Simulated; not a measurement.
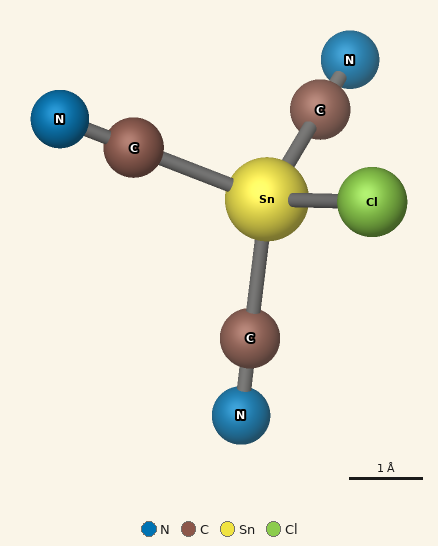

*The structure as given in the input (ball-and-stick view, seen at a tilt). Sticks mark near contacts.*

**C₃ClN₃Sn: molecular dynamics (part 1 of 2)**

The run: molecular dynamics of C₃ClN₃Sn. Method and program: RKS revPBE/def2-SVP.

The geometry comes from this level: PBE0-D4/def2-TZVP.

**Input**
```yaml
crystal:
  periodic: [false, false, false]
  atoms:
    - {symbol: N, position_ang: [2.802207, 0.099612, 1.388466]}
    - {symbol: C, position_ang: [1.836062, 0.068280, 0.763630]}
    - {symbol: Sn, position_ang: [0.101511, 0.006692, -0.378327]}
    - {symbol: Cl, position_ang: [0.637218, 0.085974, -2.588142]}
    - {symbol: C, position_ang: [-1.099198, 1.630677, 0.109047]}
    - {symbol: N, position_ang: [-1.763657, 2.532607, 0.373344]}
    - {symbol: C, position_ang: [-0.926007, -1.752474, 0.029175]}
    - {symbol: N, position_ang: [-1.495937, -2.728468, 0.247009]}
basis:
  gaussian: {orbitals: def2-SVP}
hamiltonian: {xc: {name: revPBE}}
md: {timestep: 1 fs, n_steps: 30, ensemble: nvt_langevin, temperature: 500, initial_velocities: maxwell_boltzmann, friction: 0.01, seed: 759}
```

Launch command:
```bash
dft run in.yaml --threads 4 --pin off --events-out ev --progress --plain --max-ram 11315MiB
```

**What the program printed**
```
Functional definition: revPBE
  name "revPBE"
  cite "Zhang & Yang, Phys. Rev. Lett. 80, 890 (1998) doi:10.1103/PhysRevLett.80.890"
  cite "Perdew, Burke & Ernzerhof, Phys. Rev. Lett. 77, 3865 (1996) doi:10.1103/PhysRevLett.77.3865"
  parameter kappa = 1.245
  parameter beta = 0.06672455060314922
  exchange = pbe_x(kappa = kappa, mu = beta*pi^2/3)
  correlation = pbe_c(beta = beta)
1476 factors; their error is unknown
mean field evaluation 1: about -25907.4156 eV, gradient 7.3e1 eV
mean field evaluation 2: about -25788.4285 eV, gradient 2.2e2 eV
mean field evaluation 4: about -25919.4365 eV, gradient 2.5e1 eV
mean field evaluation 8: about -25920.7359 eV, gradient 2.8e-1 eV
mean field evaluation 16: about -25920.6696 eV, gradient 1.4e-3 eV
mean field -25920.66959654 eV, -952.5670380118 hartree, gradient 2.9e-5 eV, S^2 0.000000; 0 other end points of the search recorded, 0 dependent functions left out
the calculation of the forces begins
reference -25920.66963791 eV, -952.5670395324 hartree; 39, 39 occupied and 89, 89 virtual orbitals, 1476 factors
md step     0: t =     0.00 fs  T =   437.5 K  F+E_penalty+E_count = -25920.66959654 eV  E_kin = 0.452410 eV  (30 SCF iters)
these checks for a lower state are left out or cut short: starts, cluster_reference, orbital_swaps, neighbouring_geometries, increment
1476 factors; their error is unknown
mean field -25920.68860108 eV, -952.5677364160 hartree, gradient 7.8e-6 eV, S^2 0.000000; 0 other end points of the search recorded, 0 dependent functions left out
the calculation of the forces begins
reference -25920.68864246 eV, -952.5677379365 hartree; 39, 39 occupied and 89, 89 virtual orbitals, 1476 factors
md step     1: t =     1.00 fs  T =   476.9 K  F+E_penalty+E_count = -25920.68860108 eV  E_kin = 0.493192 eV  (33 SCF iters)
[... from here on the SCF iterations and repeated set-up lines of each step are left out, up to the last step ...]
md step     2: t =     2.00 fs  T =   505.7 K  F+E_penalty+E_count = -25920.72167679 eV  E_kin = 0.522936 eV  (33 SCF iters)
md step     3: t =     3.00 fs  T =   521.2 K  F+E_penalty+E_count = -25920.75300582 eV  E_kin = 0.539008 eV  (33 SCF iters)
md step     4: t =     4.00 fs  T =   491.9 K  F+E_penalty+E_count = -25920.77124350 eV  E_kin = 0.508651 eV  (33 SCF iters)
md step     5: t =     5.00 fs  T =   460.2 K  F+E_penalty+E_count = -25920.76974579 eV  E_kin = 0.475905 eV  (34 SCF iters)
md step     6: t =     6.00 fs  T =   472.0 K  F+E_penalty+E_count = -25920.75448532 eV  E_kin = 0.488068 eV  (34 SCF iters)
md step     7: t =     7.00 fs  T =   411.9 K  F+E_penalty+E_count = -25920.73893983 eV  E_kin = 0.425942 eV  (33 SCF iters)
md step     8: t =     8.00 fs  T =   356.6 K  F+E_penalty+E_count = -25920.73391241 eV  E_kin = 0.368733 eV  (33 SCF iters)
md step     9: t =     9.00 fs  T =   383.9 K  F+E_penalty+E_count = -25920.73824645 eV  E_kin = 0.396973 eV  (33 SCF iters)
md step    10: t =    10.00 fs  T =   403.9 K  F+E_penalty+E_count = -25920.75259579 eV  E_kin = 0.417692 eV  (34 SCF iters)
md step    11: t =    11.00 fs  T =   391.0 K  F+E_penalty+E_count = -25920.76809149 eV  E_kin = 0.404350 eV  (34 SCF iters)
md step    12: t =    12.00 fs  T =   405.0 K  F+E_penalty+E_count = -25920.77292067 eV  E_kin = 0.418770 eV  (34 SCF iters)
md step    13: t =    13.00 fs  T =   385.6 K  F+E_penalty+E_count = -25920.76066450 eV  E_kin = 0.398750 eV  (34 SCF iters)
md step    14: t =    14.00 fs  T =   325.9 K  F+E_penalty+E_count = -25920.73668776 eV  E_kin = 0.336974 eV  (33 SCF iters)
md step    15: t =    15.00 fs  T =   303.7 K  F+E_penalty+E_count = -25920.71832551 eV  E_kin = 0.314001 eV  (34 SCF iters)
md step    16: t =    16.00 fs  T =   298.1 K  F+E_penalty+E_count = -25920.71558472 eV  E_kin = 0.308267 eV  (33 SCF iters)
md step    17: t =    17.00 fs  T =   311.0 K  F+E_penalty+E_count = -25920.72647132 eV  E_kin = 0.321562 eV  (34 SCF iters)
md step    18: t =    18.00 fs  T =   294.7 K  F+E_penalty+E_count = -25920.74309021 eV  E_kin = 0.304727 eV  (33 SCF iters)
md step    19: t =    19.00 fs  T =   286.8 K  F+E_penalty+E_count = -25920.75129303 eV  E_kin = 0.296523 eV  (34 SCF iters)
md step    20: t =    20.00 fs  T =   263.6 K  F+E_penalty+E_count = -25920.74547543 eV  E_kin = 0.272567 eV  (34 SCF iters)
md step    21: t =    21.00 fs  T =   218.5 K  F+E_penalty+E_count = -25920.73255889 eV  E_kin = 0.225949 eV  (35 SCF iters)
md step    22: t =    22.00 fs  T =   210.2 K  F+E_penalty+E_count = -25920.72033039 eV  E_kin = 0.217371 eV  (35 SCF iters)
md step    23: t =    23.00 fs  T =   217.2 K  F+E_penalty+E_count = -25920.71532373 eV  E_kin = 0.224642 eV  (33 SCF iters)
md step    24: t =    24.00 fs  T =   201.9 K  F+E_penalty+E_count = -25920.72055180 eV  E_kin = 0.208744 eV  (36 SCF iters)
md step    25: t =    25.00 fs  T =   207.0 K  F+E_penalty+E_count = -25920.72841412 eV  E_kin = 0.214065 eV  (35 SCF iters)
md step    26: t =    26.00 fs  T =   204.8 K  F+E_penalty+E_count = -25920.73313461 eV  E_kin = 0.211797 eV  (36 SCF iters)
md step    27: t =    27.00 fs  T =   202.4 K  F+E_penalty+E_count = -25920.73379074 eV  E_kin = 0.209306 eV  (34 SCF iters)
md step    28: t =    28.00 fs  T =   207.8 K  F+E_penalty+E_count = -25920.72871398 eV  E_kin = 0.214893 eV  (34 SCF iters)
md step    29: t =    29.00 fs  T =   212.8 K  F+E_penalty+E_count = -25920.72175033 eV  E_kin = 0.220031 eV  (34 SCF iters)
these checks for a lower state are left out or cut short: starts, cluster_reference, orbital_swaps, neighbouring_geometries, increment
1476 factors; their error is unknown
mean field -25920.71627265 eV, -952.5687533274 hartree, gradient 9.2e-6 eV, S^2 0.000000; 0 other end points of the search recorded, 0 dependent functions left out
the calculation of the forces begins
reference -25920.71631454 eV, -952.5687548669 hartree; 39, 39 occupied and 89, 89 virtual orbitals, 1476 factors
1476 factors; their error is unknown
mean field evaluation 256: about -25906.9765 eV, gradient 7.3e1 eV
mean field -25920.71627265 eV, -952.5687533274 hartree, gradient 9.4e-6 eV, S^2 0.000000; 1 other end points of the search recorded, 0 dependent functions left out
the calculation of the forces begins
reference -25920.71631454 eV, -952.5687548669 hartree; 39, 39 occupied and 89, 89 virtual orbitals, 1476 factors
md step    30: t =    30.00 fs  T =   237.8 K  F+E_penalty+E_count = -25920.71627265 eV  E_kin = 0.245913 eV  (35 SCF iters)
```

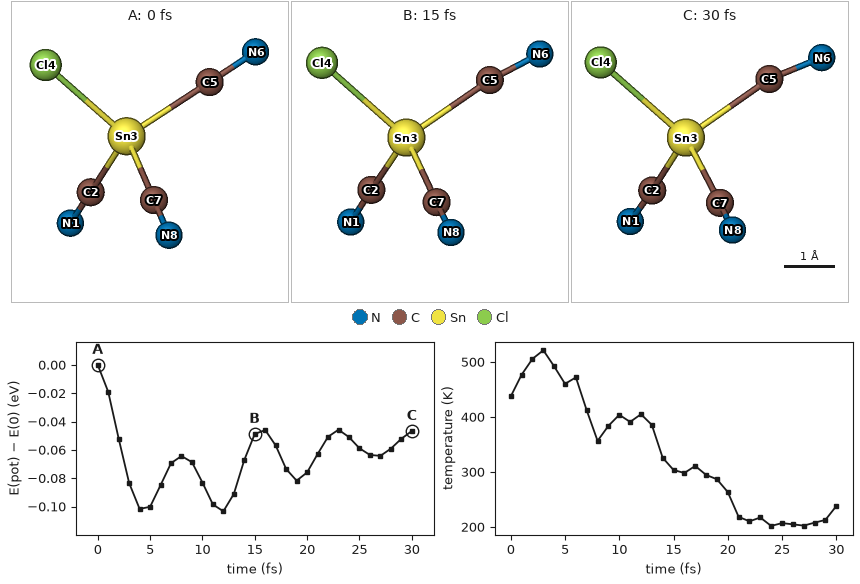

*Frames of the molecular dynamics (ball-and-stick, seen at a tilt) above the curves, on which the letters mark them.*

The trajectory kept here has 31 frames over 30 fs. The temperature starts at 438 K, ranges from 202 to 521 K and averages 242 K over the second half. The potential energy ends 0.047 eV below its first value. After an unweighted best fit of the last frame on the first, the root-mean-square displacement is 0.14 Å.

```
Total energy: -25920.71631454 eV, -952.5687548669 hartree
Atom 0 at     2.821400     0.180826     1.505391 Å, force     0.800062     0.085905     0.561409 eV/Å
Atom 1 at     1.845618     0.162003     0.863862 Å, force    -0.694637    -0.249977    -0.541787 eV/Å
Atom 2 at     0.133998    -0.012157    -0.359709 Å, force    -0.537446    -0.197134    -0.706675 eV/Å
Atom 3 at     0.737918    -0.053990    -2.697571 Å, force    -0.197627    -0.060255     0.920554 eV/Å
Atom 4 at    -1.041084     1.740738    -0.004851 Å, force     0.075626    -0.463690     0.116130 eV/Å
Atom 5 at    -1.772033     2.572259     0.390853 Å, force    -0.029708     0.193549    -0.079589 eV/Å
Atom 6 at    -1.100959    -1.758533     0.121749 Å, force     1.381124     1.800322    -0.442329 eV/Å
Atom 7 at    -1.774969    -2.708750     0.146726 Å, force    -0.797394    -1.108720     0.172286 eV/Å
Dipole moment:     0.175112    -0.027376    -0.267198 e Å
```

**Trajectory as extended XYZ (Å, eV, eV/Å), 31 frames, from step=0 to step=30**
```
8
Properties=species:S:1:pos:R:3:forces:R:3 step=0 time_fs=0.0 energy=-25920.66960 temperature=437.5
N     2.8022    0.0996    1.3885    2.5431   0.0848   1.6428
C     1.8361    0.0683    0.7636   -1.9896  -0.0666  -1.2692
Sn    0.1015    0.0067   -0.3783   -0.1089  -0.0149   0.4501
Cl    0.6372    0.0860   -2.5881    0.2729   0.0405  -1.1274
C    -1.0992    1.6307    0.1090    1.3626  -1.8549  -0.5267
N    -1.7637    2.5326    0.3733   -1.7486   2.3745   0.6916
C    -0.9260   -1.7525    0.0292    1.1673   2.0061  -0.4321
N    -1.4959   -2.7285    0.2470   -1.4987  -2.5696   0.5707
8
Properties=species:S:1:pos:R:3:forces:R:3 step=1 time_fs=1.0 energy=-25920.68860 temperature=476.9
N     2.7988    0.1035    1.3894    2.7746   0.0928   1.8030
C     1.8369    0.0735    0.7618   -2.1926  -0.0797  -1.4071
Sn    0.1029    0.0066   -0.3763   -0.1357  -0.0879   0.2922
Cl    0.6406    0.0807   -2.5947    0.2315   0.0267  -0.9678
C    -1.0955    1.6335    0.1046    0.9154  -1.2521  -0.3507
N    -1.7657    2.5374    0.3731   -1.3117   1.7771   0.5184
C    -0.9313   -1.7540    0.0374    1.2475   2.1086  -0.4457
N    -1.5092   -2.7274    0.2447   -1.5290  -2.5855   0.5576
8
Properties=species:S:1:pos:R:3:forces:R:3 step=2 time_fs=2.0 energy=-25920.72168 temperature=505.7
N     2.7966    0.1073    1.3911    2.6474   0.0884   1.7280
C     1.8357    0.0790    0.7599   -2.0045  -0.0800  -1.2911
Sn    0.1045    0.0065   -0.3742   -0.1619  -0.1541   0.1113
Cl    0.6444    0.0750   -2.6012    0.1933   0.0147  -0.8173
C    -1.0906    1.6352    0.0999    0.2048  -0.3037  -0.0681
N    -1.7689    2.5439    0.3734   -0.6288   0.8578   0.2439
C    -0.9359   -1.7537    0.0445    1.0963   1.8229  -0.3797
N    -1.5235   -2.7269    0.2425   -1.3465  -2.2461   0.4729
8
Properties=species:S:1:pos:R:3:forces:R:3 step=3 time_fs=3.0 energy=-25920.75301 temperature=521.2
N     2.7956    0.1105    1.3931    2.2052   0.0746   1.4422
C     1.8327    0.0849    0.7576   -1.4694  -0.0704  -0.9446
Sn    0.1063    0.0066   -0.3720   -0.2043  -0.2047  -0.0883
Cl    0.6481    0.0690   -2.6074    0.1583   0.0043  -0.6765
C    -1.0848    1.6372    0.0948   -0.5038   0.6263   0.2161
N    -1.7726    2.5499    0.3739    0.0461  -0.0368  -0.0308
C    -0.9405   -1.7517    0.0502    0.7008   1.1489  -0.2420
N    -1.5386   -2.7277    0.2409   -0.9329  -1.5422   0.3240
8
Properties=species:S:1:pos:R:3:forces:R:3 step=4 time_fs=4.0 energy=-25920.77124 temperature=491.9
N     2.7960    0.1134    1.3954    1.5318   0.0573   0.9995
C     1.8287    0.0903    0.7549   -0.6797  -0.0556  -0.4265
Sn    0.1082    0.0066   -0.3697   -0.2745  -0.2262  -0.2977
Cl    0.6516    0.0635   -2.6135    0.1255  -0.0053  -0.5418
C    -1.0796    1.6401    0.0893   -1.0594   1.3357   0.4428
N    -1.7768    2.5546    0.3742    0.5791  -0.7255  -0.2516
C    -0.9453   -1.7484    0.0555    0.1437   0.2310  -0.0679
N    -1.5538   -2.7301    0.2398   -0.3664  -0.6114   0.1433
8
Properties=species:S:1:pos:R:3:forces:R:3 step=5 time_fs=5.0 energy=-25920.76975 temperature=460.2
N     2.7968    0.1168    1.3978    0.7878   0.0420   0.5075
C     1.8238    0.0950    0.7527    0.1892  -0.0404   0.1455
Sn    0.1100    0.0064   -0.3674   -0.3649  -0.2229  -0.5028
Cl    0.6552    0.0585   -2.6196    0.0941  -0.0135  -0.4116
C    -1.0754    1.6437    0.0845   -1.4569   1.8265   0.6066
N    -1.7806    2.5587    0.3743    0.9691  -1.2149  -0.4158
C    -0.9503   -1.7447    0.0601   -0.4290  -0.6940   0.0937
N    -1.5687   -2.7331    0.2379    0.2105   0.3173  -0.0232
8
Properties=species:S:1:pos:R:3:forces:R:3 step=6 time_fs=6.0 energy=-25920.75449 temperature=472.0
N     2.7978    0.1199    1.4009    0.0264   0.0285   0.0036
C     1.8182    0.0997    0.7513    1.0767  -0.0265   0.7291
Sn    0.1115    0.0061   -0.3653   -0.4786  -0.1975  -0.6990
Cl    0.6586    0.0534   -2.6261    0.0627  -0.0205  -0.2800
C    -1.0721    1.6490    0.0805   -1.6493   2.0410   0.6859
N    -1.7833    2.5623    0.3742    1.1740  -1.4565  -0.5041
C    -0.9558   -1.7411    0.0644   -0.9158  -1.4674   0.2139
N    -1.5830   -2.7358    0.2351    0.7039   1.0988  -0.1493
8
Properties=species:S:1:pos:R:3:forces:R:3 step=7 time_fs=7.0 energy=-25920.73894 temperature=411.9
N     2.7982    0.1212    1.4044   -0.5611   0.0233  -0.3841
C     1.8132    0.1045    0.7514    1.7718  -0.0218   1.1839
Sn    0.1131    0.0060   -0.3633   -0.6086  -0.1650  -0.8705
Cl    0.6614    0.0482   -2.6329    0.0323  -0.0265  -0.1484
C    -1.0698    1.6561    0.0768   -1.5958   1.9293   0.6637
N    -1.7854    2.5644    0.3732    1.1534  -1.4025  -0.4986
C    -0.9616   -1.7390    0.0687   -1.2294  -1.9532   0.2737
N    -1.5962   -2.7376    0.2318    1.0375   1.6164  -0.2198
8
Properties=species:S:1:pos:R:3:forces:R:3 step=8 time_fs=8.0 energy=-25920.73391 temperature=356.6
N     2.7978    0.1217    1.4080   -0.9197   0.0262  -0.6200
C     1.8093    0.1092    0.7528    2.2031  -0.0268   1.4653
Sn    0.1144    0.0061   -0.3614   -0.7283  -0.1400  -1.0072
Cl    0.6640    0.0431   -2.6396    0.0040  -0.0308  -0.0235
C    -1.0679    1.6644    0.0733   -1.3473   1.5630   0.5606
N    -1.7872    2.5645    0.3715    0.9474  -1.1117  -0.4148
C    -0.9671   -1.7392    0.0721   -1.3295  -2.0868   0.2743
N    -1.6076   -2.7379    0.2284    1.1703   1.8069  -0.2348
8
Properties=species:S:1:pos:R:3:forces:R:3 step=9 time_fs=9.0 energy=-25920.73825 temperature=383.9
N     2.7967    0.1226    1.4118   -1.0865   0.0337  -0.7319
C     1.8072    0.1141    0.7545    2.4070  -0.0382   1.6020
Sn    0.1153    0.0060   -0.3595   -0.8307  -0.1004  -1.1127
Cl    0.6667    0.0377   -2.6459   -0.0231  -0.0335   0.0942
C    -1.0666    1.6743    0.0706   -0.9467   1.0077   0.3955
N    -1.7890    2.5641    0.3699    0.6029  -0.6545  -0.2730
C    -0.9725   -1.7406    0.0742   -1.2855  -1.9870   0.2429
N    -1.6180   -2.7367    0.2246    1.1626   1.7722  -0.2170
```

Cost: the run behind this (8 atoms in its input) took 23 s of wall time on 4 threads of Intel Xeon 6975P-C. The host was shared with other jobs. The program was a development build.
